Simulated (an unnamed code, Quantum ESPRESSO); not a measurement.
# RbCdF3 (Pm-3m): modes at Γ and the response to a field, part 2 of 3

Which modes does RbCdF3 (Pm-3m) have at the zone centre?

Quantum ESPRESSO 7.5; DFT LDA, scalar-relativistic, plane waves, GBRV ultrasoft pseudopotentials.

So far. Step 2 (A first look): A gap of 2.8 eV opens on this mesh, so the crystal is taken as an insulator; the start stands at -3.9 GPa. Step 4 (Self-consistent run for the response): The cell stands at 0.056 GPa, close enough for phonons. The relaxed cell has a = 4.336 Å (conventional setting).

### Step 5. Zone-centre response

At q = 0 one unit cell holds all displacements; symmetry groups them into irreducible representations that are solved one by one. The response to a field gives ε∞ and the Born charges, which polar modes need.

The input, ph.in:

```
phonons
 &inputph
    prefix='x',
    outdir='./tmp',
    fildyn='g.dyn',
    tr2_ph=1.0d-18,
    epsil=.true.,
 /
0.000000000 0.000000000 0.000000000
```

The run is started by

```bash
$ OMP_NUM_THREADS=1 mpirun -n 4 ph.x -nk 4 -in ph.in > ph.out
```

Output:

```text
[banners, grids, parts of the stress and lines that vanish by symmetry left out]
[banner, memory and clock lines left out]
Program PHONON v.7.5

     ./tmp/x.save/

     IMPORTANT: XC functional enforced from input :
     Exchange-correlation= PZ
                           (   1   1   0   0   0   0   0)
     Any further DFT definition will be discarded
     Please, verify this is what you really want

     G-vector sticks info

     negative rho (up, down):  8.550E-02 0.000E+00
     Reading collected, re-writing distributed wavefunctions in ./tmp/

     Number and degeneracy of irreps per q-point
       N         xq(1)         xq(2)         xq(3)   N irreps
       1   0.000000000   0.000000000   0.000000000       5
        3   3   3   3   3

     Calculation of q =    0.0000000   0.0000000   0.0000000

     phonons

     bravais-lattice index     =            0
     lattice parameter (alat)  =       8.1946  a.u.
     unit-cell volume          =     550.2741 (a.u.)^3
     number of atoms/cell      =            5
     number of atomic types    =            3
     kinetic-energy cut-off    =      45.0000  Ry
     charge density cut-off    =     270.0000  Ry
     convergence threshold     =      1.0E-18
     beta                      =       0.7000
     number of iterations used =            4
     Exchange-correlation= PZ
                           (   1   1   0   0   0   0   0)

     celldm(1)=    8.19457  celldm(2)=    0.00000  celldm(3)=    0.00000
     celldm(4)=    0.00000  celldm(5)=    0.00000  celldm(6)=    0.00000

     crystal axes: (cart. coord. in units of alat)
               a(1) = (  1.0000  0.0000  0.0000 )
               a(2) = (  0.0000  1.0000  0.0000 )
               a(3) = (  0.0000  0.0000  1.0000 )

     reciprocal axes: (cart. coord. in units 2 pi/alat)
               b(1) = (  1.0000  0.0000  0.0000 )
               b(2) = (  0.0000  1.0000  0.0000 )
               b(3) = (  0.0000  0.0000  1.0000 )

     Atoms inside the unit cell:

     Cartesian axes

     site n.  atom      mass           positions (alat units)
        1  Rb     85.4678   tau(    1) = (    0.00000    0.00000    0.00000  )
        2  Cd    112.4140   tau(    2) = (    0.50000    0.50000    0.50000  )
        3  F      18.9984   tau(    3) = (    0.00000    0.50000    0.50000  )
        4  F      18.9984   tau(    4) = (    0.50000    0.00000    0.50000  )
        5  F      18.9984   tau(    5) = (    0.50000    0.50000    0.00000  )

     Computing dynamical matrix for
                    q = (   0.0000000   0.0000000   0.0000000 )

     49 Sym.Ops. (with q -> -q+G )

     G cutoff =  459.2580  (  41347 G-vectors)     FFT grid: ( 45, 45, 45)
     G cutoff =  306.1720  (  22575 G-vectors)  smooth grid: ( 36, 36, 36)
     number of k points=    10
                       cart. coord. in units 2pi/alat
        k(    1) = (   0.0000000   0.0000000   0.0000000), wk =   0.0312500
        k(    2) = (   0.0000000   0.0000000   0.2500000), wk =   0.1875000
        k(    3) = (   0.0000000   0.0000000  -0.5000000), wk =   0.0937500
        [... further k-points left out ...]

     PseudoPot. # 1 for Rb read from file:
     ./pseudo/Rb.upf
     Pseudo is Ultrasoft + core correction, Zval =  9.0

     PseudoPot. # 2 for Cd read from file:
     ./pseudo/Cd.upf
     Pseudo is Ultrasoft + core correction, Zval = 12.0

     PseudoPot. # 3 for F  read from file:
     ./pseudo/F.upf
     Pseudo is Ultrasoft, Zval =  7.0

     Mode symmetry, O_h (m-3m)  point group:

     Electric field:
     Dielectric constant
     Born effective charges as d Force / d E

     Atomic displacements:
     There are    5 irreducible representations

     Representation     1      3 modes -  To be done

     Representation     2      3 modes -  To be done

     Representation     3      3 modes -  To be done

     Representation     4      3 modes -  To be done

     Representation     5      3 modes -  To be done

     Alpha used in Ewald sum =   2.5000

     negative rho (up, down):  8.550E-02 0.000E+00

     Electric Fields Calculation

      thresh= 1.000E-02 alpha_mix =  0.700 |ddv_scf|^2 =  2.801E-08

      [... iterations left out ...]
      thresh= 2.897E-10 alpha_mix =  0.700 |ddv_scf|^2 =  2.625E-19

     End of electric fields calculation

          Dielectric constant in cartesian axis

          (       2.526126572       0.000000000       0.000000000 )
          (       0.000000000       2.526126572       0.000000000 )
          (       0.000000000       0.000000000       2.526126572 )

          Effective charges (d Force / dE) in cartesian axis without acoustic sum rule applied (asr)

           atom    1  Rb    Mean Z*:        1.24342
      Ex  (        1.24342        0.00000        0.00000 )
      Ey  (        0.00000        1.24342        0.00000 )
      Ez  (        0.00000        0.00000        1.24342 )
           atom    2  Cd    Mean Z*:        2.34356
      Ex  (        2.34356        0.00000        0.00000 )
      Ey  (        0.00000        2.34356        0.00000 )
      Ez  (        0.00000        0.00000        2.34356 )
           atom    3  F     Mean Z*:       -1.19395
      Ex  (       -1.73527        0.00000        0.00000 )
      Ey  (        0.00000       -0.92329        0.00000 )
      Ez  (        0.00000        0.00000       -0.92329 )
           atom    4  F     Mean Z*:       -1.19395
      Ex  (       -0.92329        0.00000        0.00000 )
      Ey  (        0.00000       -1.73527        0.00000 )
      Ez  (        0.00000        0.00000       -0.92329 )
           atom    5  F     Mean Z*:       -1.19395
      Ex  (       -0.92329        0.00000        0.00000 )
      Ey  (        0.00000       -0.92329        0.00000 )
      Ez  (        0.00000        0.00000       -1.73527 )

          Effective charges Sum: Mean:        0.00513
              0.00513        0.00000        0.00000
              0.00000        0.00513        0.00000
              0.00000        0.00000        0.00513

          Effective charges (d Force / dE) in cartesian axis with asr applied:
           atom    1  Rb    Mean Z*:        1.24239
      E*x (        1.24239        0.00000        0.00000 )
      E*y (        0.00000        1.24239        0.00000 )
      E*z (        0.00000        0.00000        1.24239 )
           atom    2  Cd    Mean Z*:        2.34253
      E*x (        2.34253        0.00000        0.00000 )
      E*y (        0.00000        2.34253        0.00000 )
      E*z (        0.00000        0.00000        2.34253 )
           atom    3  F     Mean Z*:       -1.19497
      E*x (       -1.73630        0.00000        0.00000 )
      E*y (        0.00000       -0.92431        0.00000 )
      E*z (        0.00000        0.00000       -0.92431 )
           atom    4  F     Mean Z*:       -1.19497
      E*x (       -0.92431        0.00000        0.00000 )
      E*y (        0.00000       -1.73630        0.00000 )
      E*z (        0.00000        0.00000       -0.92431 )
           atom    5  F     Mean Z*:       -1.19497
      E*x (       -0.92431        0.00000        0.00000 )
      E*y (        0.00000       -0.92431        0.00000 )
      E*z (        0.00000        0.00000       -1.73630 )

     Representation #   1 modes #   1   2   3

     Self-consistent Calculation

      thresh= 1.000E-02 alpha_mix =  0.700 |ddv_scf|^2 =  5.710E-07

      [... iterations left out ...]
      thresh= 5.285E-10 alpha_mix =  0.700 |ddv_scf|^2 =  1.805E-19

     End of self-consistent calculation

     Convergence has been achieved

     Representation #   2 modes #   4   5   6

     Self-consistent Calculation

      thresh= 1.000E-02 alpha_mix =  0.700 |ddv_scf|^2 =  1.169E-06

      [... iterations left out ...]
      thresh= 2.546E-10 alpha_mix =  0.700 |ddv_scf|^2 =  3.459E-19

     End of self-consistent calculation

     Convergence has been achieved

     Representation #   3 modes #   7   8   9

     Self-consistent Calculation

      thresh= 1.000E-02 alpha_mix =  0.700 |ddv_scf|^2 =  2.909E-07

      [... iterations left out ...]
      thresh= 2.645E-10 alpha_mix =  0.700 |ddv_scf|^2 =  1.800E-19

     End of self-consistent calculation

     Convergence has been achieved

     Representation #   4 modes #  10  11  12

     Self-consistent Calculation

      thresh= 1.000E-02 alpha_mix =  0.700 |ddv_scf|^2 =  6.836E-07

      [... iterations left out ...]
      thresh= 4.409E-10 alpha_mix =  0.700 |ddv_scf|^2 =  4.310E-19

     End of self-consistent calculation

     Convergence has been achieved

     Representation #   5 modes #  13  14  15

     Self-consistent Calculation

      thresh= 1.000E-02 alpha_mix =  0.700 |ddv_scf|^2 =  2.927E-07

      [... iterations left out ...]
      thresh= 3.140E-10 alpha_mix =  0.700 |ddv_scf|^2 =  3.005E-19

     End of self-consistent calculation

     Convergence has been achieved

     Number of q in the star =    1
     List of q in the star:
          1   0.000000000   0.000000000   0.000000000

          Dielectric constant in cartesian axis

          (       2.526126572       0.000000000       0.000000000 )
          (       0.000000000       2.526126572       0.000000000 )
          (       0.000000000       0.000000000       2.526126572 )

          Effective charges (d Force / dE) in cartesian axis without acoustic sum rule applied (asr)

           atom    1  Rb    Mean Z*:        1.24342
      Ex  (        1.24342        0.00000        0.00000 )
      Ey  (        0.00000        1.24342        0.00000 )
      Ez  (        0.00000        0.00000        1.24342 )
           atom    2  Cd    Mean Z*:        2.34356
      Ex  (        2.34356        0.00000        0.00000 )
      Ey  (        0.00000        2.34356        0.00000 )
      Ez  (        0.00000        0.00000        2.34356 )
           atom    3  F     Mean Z*:       -1.19395
      Ex  (       -1.73527        0.00000        0.00000 )
      Ey  (        0.00000       -0.92329        0.00000 )
      Ez  (        0.00000        0.00000       -0.92329 )
           atom    4  F     Mean Z*:       -1.19395
      Ex  (       -0.92329        0.00000        0.00000 )
      Ey  (        0.00000       -1.73527        0.00000 )
      Ez  (        0.00000        0.00000       -0.92329 )
           atom    5  F     Mean Z*:       -1.19395
      Ex  (       -0.92329        0.00000        0.00000 )
      Ey  (        0.00000       -0.92329        0.00000 )
      Ez  (        0.00000        0.00000       -1.73527 )

          Effective charges Sum: Mean:        0.00513
              0.00513        0.00000        0.00000
              0.00000        0.00513        0.00000
              0.00000        0.00000        0.00513

          Effective charges (d Force / dE) in cartesian axis with asr applied:
           atom    1  Rb    Mean Z*:        1.24239
      E*x (        1.24239        0.00000        0.00000 )
      E*y (        0.00000        1.24239        0.00000 )
      E*z (        0.00000        0.00000        1.24239 )
           atom    2  Cd    Mean Z*:        2.34253
      E*x (        2.34253        0.00000        0.00000 )
      E*y (        0.00000        2.34253        0.00000 )
      E*z (        0.00000        0.00000        2.34253 )
           atom    3  F     Mean Z*:       -1.19497
      E*x (       -1.73630        0.00000        0.00000 )
      E*y (        0.00000       -0.92431        0.00000 )
      E*z (        0.00000        0.00000       -0.92431 )
           atom    4  F     Mean Z*:       -1.19497
      E*x (       -0.92431        0.00000        0.00000 )
      E*y (        0.00000       -1.73630        0.00000 )
      E*z (        0.00000        0.00000       -0.92431 )
           atom    5  F     Mean Z*:       -1.19497
      E*x (       -0.92431        0.00000        0.00000 )
      E*y (        0.00000       -0.92431        0.00000 )
      E*z (        0.00000        0.00000       -1.73630 )

     Diagonalizing the dynamical matrix

     q = (    0.000000000   0.000000000   0.000000000 )

 **************************************************************************
     freq (    1) =      -0.264217 [THz] =      -8.813343 [cm-1]
     freq (    2) =      -0.264217 [THz] =      -8.813343 [cm-1]
     freq (    3) =      -0.264217 [THz] =      -8.813343 [cm-1]
     freq (    4) =       1.661161 [THz] =      55.410380 [cm-1]
     freq (    5) =       1.661161 [THz] =      55.410380 [cm-1]
     freq (    6) =       1.661161 [THz] =      55.410380 [cm-1]
     freq (    7) =       1.667296 [THz] =      55.615023 [cm-1]
     freq (    8) =       1.667296 [THz] =      55.615023 [cm-1]
     freq (    9) =       1.667296 [THz] =      55.615023 [cm-1]
     freq (   10) =       3.377443 [THz] =     112.659361 [cm-1]
     freq (   11) =       3.377443 [THz] =     112.659361 [cm-1]
     freq (   12) =       3.377443 [THz] =     112.659361 [cm-1]
     freq (   13) =      13.677576 [THz] =     456.234833 [cm-1]
     freq (   14) =      13.677576 [THz] =     456.234833 [cm-1]
     freq (   15) =      13.677576 [THz] =     456.234833 [cm-1]
 **************************************************************************

     Mode symmetry, O_h (m-3m)  point group:

     freq (   1-   3) =         -8.8  [cm-1]   --> T_1u G_15  G_4- I
     freq (   4-   6) =         55.4  [cm-1]   --> T_1u G_15  G_4- I
     freq (   7-   9) =         55.6  [cm-1]   --> T_2u G_25  G_5-
     freq (  10-  12) =        112.7  [cm-1]   --> T_1u G_15  G_4- I
     freq (  13-  15) =        456.2  [cm-1]   --> T_1u G_15  G_4- I
```

This step gave:

* miss of the charge sum rule: 0.005130 e
* largest acoustic frequency at the zone centre before the sum rule: -8.81 cm⁻¹
* highest optical zone-centre mode (no LO-TO term): 456.2 cm⁻¹
* lowest optical zone-centre mode: 55.41 cm⁻¹
* mean high-frequency dielectric constant: 2.526
* largest Born charge in size (third of the trace): 2.344 e

Born charge (rows field, columns displacement), before the sum rule (e), principal values of the symmetric part by kind of site:

| atom | atoms with these values | low | middle | high | mean |
| --- | --- | --- | --- | --- | --- |
| Rb1 | 1 | 1.24 | 1.24 | 1.24 | 1.24 |
| Cd2 | 1 | 2.34 | 2.34 | 2.34 | 2.34 |
| F3 | 3 | -1.74 | -0.92 | -0.92 | -1.19 |

In full for F3:

```
-1.74  0.00  0.00
 0.00 -0.92  0.00
 0.00  0.00 -0.92
```

High-frequency dielectric tensor:

```
2.53 0.00 0.00
0.00 2.53 0.00
0.00 0.00 2.53
```

The acoustic modes at Γ come out as far as 8.8 cm⁻¹ from zero, where they should vanish, a small numerical error; the Born charges miss their sum rule by 0.0051 e, which is good.

### Step 6. Zone-centre analysis

A rigid shift of the crystal must cost nothing, but grids and finite bases break this; the acoustic sum rule is imposed before the matrix is diagonalised again. With Born charges the intensities follow, and the static dielectric tensor.

The input, dynmat.in:

```
 &input
    fildyn='g.dyn',
    asr='simple',
    fileig='dynmat.eig',
    lperm=.true.,
 /
```

The run is started by

```bash
$ dynmat.x -in dynmat.in > dynmat.out
```

Output:

```text
[banner, memory and clock lines left out]
Program DYNMAT v.7.5

     Reading Dynamical Matrix from file g.dyn
     ...Force constants read
     ...epsilon and Z* read
     A direction for q was not specified:TO-LO splitting will be absent

     Polarizability (A^3 units)
     multiply by 0.662818 for Clausius-Mossotti correction
         9.902917    0.000000    0.000000
         0.000000    9.902917    0.000000
         0.000000    0.000000    9.902917

     IR activities are in (D/A)^2/amu units

# mode   [cm-1]    [THz]      IR
    1     -0.00   -0.0000    0.0000
    2      0.00    0.0000    0.0000
    3      0.00    0.0000    0.0000
    4     56.32    1.6883    1.6160
    5     56.32    1.6883    1.6160
    6     56.32    1.6883    1.6160
    7     57.63    1.7276    0.0000
    8     57.63    1.7276    0.0000
    9     57.63    1.7276    0.0000
   10    113.28    3.3961    1.6982
   11    113.28    3.3961    1.6982
   12    113.28    3.3961    1.6982
   13    456.44   13.6838    3.9647
   14    456.44   13.6838    3.9647
   15    456.44   13.6838    3.9647

Electronic dielectric permittivity tensor (relative, adimensional)
         2.526127    0.000000    0.000000
         0.000000    2.526127    0.000000
         0.000000    0.000000    2.526127

 ... with zone-center polar mode contributions
        19.812793    0.000000   -0.000000
         0.000000   19.812793    0.000000
        -0.000000    0.000000   19.812793

[end of the log left out, with the tail of the file of modes that dynmat.x writes under the same name]
```

Numbers from this step:

* highest optical zone-centre mode (no LO-TO term): 456.4 cm⁻¹
* lowest optical zone-centre mode: 56.32 cm⁻¹
* mean static dielectric constant: 19.81

Unit eigenvectors of the mass-weighted matrix after the sum rule; no LO-TO term. The modes at Γ (shares of kinetic energy by element, %):

| mode | frequency (cm⁻¹) | Rb % | Cd % | F % |
| --- | --- | --- | --- | --- |
| 1 | 0.0 | 34 | 44 | 22 |
| 2 | 0.0 | 34 | 44 | 22 |
| 3 | 0.0 | 34 | 44 | 22 |
| 4 | 56.3 | 60 | 9 | 32 |
| 5 | 56.3 | 60 | 9 | 32 |
| 6 | 56.3 | 60 | 9 | 32 |
| 7 | 57.6 | 0 | 0 | 100 |
| 8 | 57.6 | 0 | 0 | 100 |
| 9 | 57.6 | 0 | 0 | 100 |
| 10 | 113.3 | 7 | 37 | 56 |
| 11 | 113.3 | 7 | 37 | 56 |
| 12 | 113.3 | 7 | 37 | 56 |
| 13 | 456.4 | 0 | 10 | 90 |
| 14 | 456.4 | 0 | 10 | 90 |
| 15 | 456.4 | 0 | 10 | 90 |

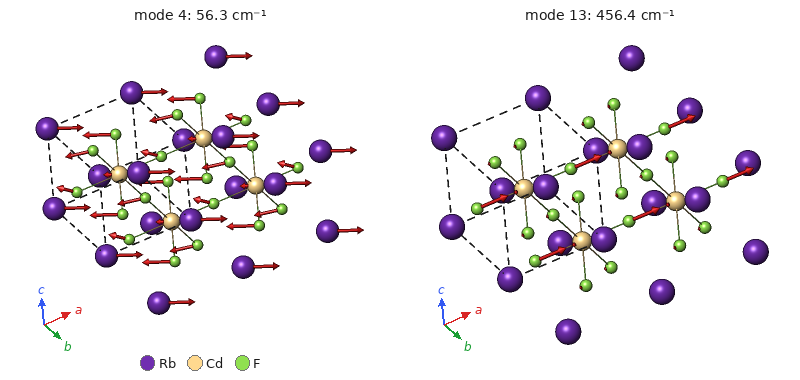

Displacement patterns of modes 4 and 13 at Γ; arrows are exaggerated. 2×2×1 cells are drawn. Some periodic images of atoms are drawn too.

Degenerate modes summed, no LO-TO term. Lines of the infrared spectrum (strongest = 100):

| position (cm⁻¹) | lines merged | IR intensity, relative |
| --- | --- | --- |
| 56 | 3 | 41 |
| 58 | 3 | 0.0 |
| 113 | 3 | 43 |
| 456 | 3 | 100 |

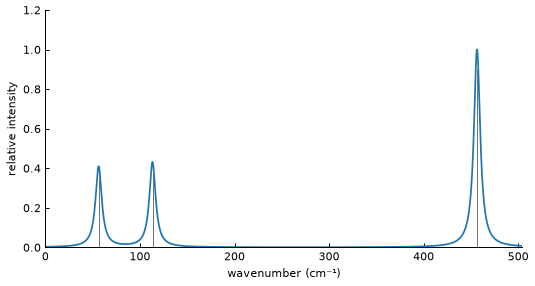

The infrared spectrum, broadened with Lorentzians of width 8 cm⁻¹; bars mark the lines.

Static dielectric tensor (ions relaxed, fixed cell):

```
19.81  0.00  0.00
 0.00 19.81  0.00
 0.00  0.00 19.81
```

The rule also moves an optical mode by 2.0 cm⁻¹.

### Step 7. Sum rules set otherwise (asr crystal)

The rule can be imposed in more than one way; the choices should agree where the raw error is small.

The input, dynmat.in:

```
 &input
    fildyn='g.dyn',
    asr='crystal',
    fileig='dynmat.eig',
    lperm=.true.,
 /
```

The run is started by

```bash
$ dynmat.x -in dynmat.in > dynmat.out
```

Output:

```text
[banner, memory and clock lines left out]
Program DYNMAT v.7.5

     Reading Dynamical Matrix from file g.dyn
     ...Force constants read
     ...epsilon and Z* read
     Acoustic Sum Rule: || Z*(ASR) - Z*(orig)|| =    3.972531E-03
     Acoustic Sum Rule: ||dyn(ASR) - dyn(orig)||=    5.196071E-04
     A direction for q was not specified:TO-LO splitting will be absent

     Polarizability (A^3 units)
     multiply by 0.662818 for Clausius-Mossotti correction
         9.902917    0.000000    0.000000
         0.000000    9.902917    0.000000
         0.000000    0.000000    9.902917

     IR activities are in (D/A)^2/amu units

# mode   [cm-1]    [THz]      IR
    1     -0.00   -0.0000    0.0000
    2      0.00    0.0000    0.0000
    3      0.00    0.0000    0.0000
    4     55.61    1.6673    1.6310
    5     55.61    1.6673    1.6310
    6     55.61    1.6673    1.6310
    7     55.62    1.6673    0.0000
    8     55.62    1.6673    0.0000
    9     55.62    1.6673    0.0000
   10    112.82    3.3822    1.6813
   11    112.82    3.3822    1.6813
   12    112.82    3.3822    1.6813
   13    456.26   13.6782    3.9665
   14    456.26   13.6782    3.9665
   15    456.26   13.6782    3.9665

Electronic dielectric permittivity tensor (relative, adimensional)
         2.526127    0.000000    0.000000
         0.000000    2.526127    0.000000
         0.000000    0.000000    2.526127

 ... with zone-center polar mode contributions
        20.272401    0.000000    0.000000
         0.000000   20.272401   -0.000000
         0.000000   -0.000000   20.272401

[end of the log left out, with the tail of the file of modes that dynmat.x writes under the same name]
```

Numbers from this step:

| Quantity | Value |
| --- | --- |
| highest optical zone-centre mode (no LO-TO term) | 456.3 cm⁻¹ |
| lowest optical zone-centre mode | 55.61 cm⁻¹ |
| mean static dielectric constant | 20.27 |

Zone-centre frequencies as printed; negative means imaginary. Modes:

| mode | frequency (cm⁻¹) |
| --- | --- |
| 1 | 0 |
| 2 | 0 |
| 3 | 0 |
| 4 | 55.61 |
| 5 | 55.61 |
| 6 | 55.61 |
| 7 | 55.62 |
| 8 | 55.62 |
| 9 | 55.62 |
| 10 | 112.8 |
| 11 | 112.8 |
| 12 | 112.8 |
| 13 | 456.3 |
| 14 | 456.3 |
| 15 | 456.3 |

Against the first rule no mode moves by more than 2.1 cm⁻¹.

(Part 2 of 3 ends here.)

[Host names and launcher messages were left out of these logs when they were recorded.]

[Logs are printed without paths, hosts, clocks, repeated set-up lines and the standing remarks that a program may print on its own settings, such as how far it seeks lower states.]

[Hosts, paths, dates, database ids (printed as entryN), source tags and the programs' standing remarks are cut or masked in the printed files.]
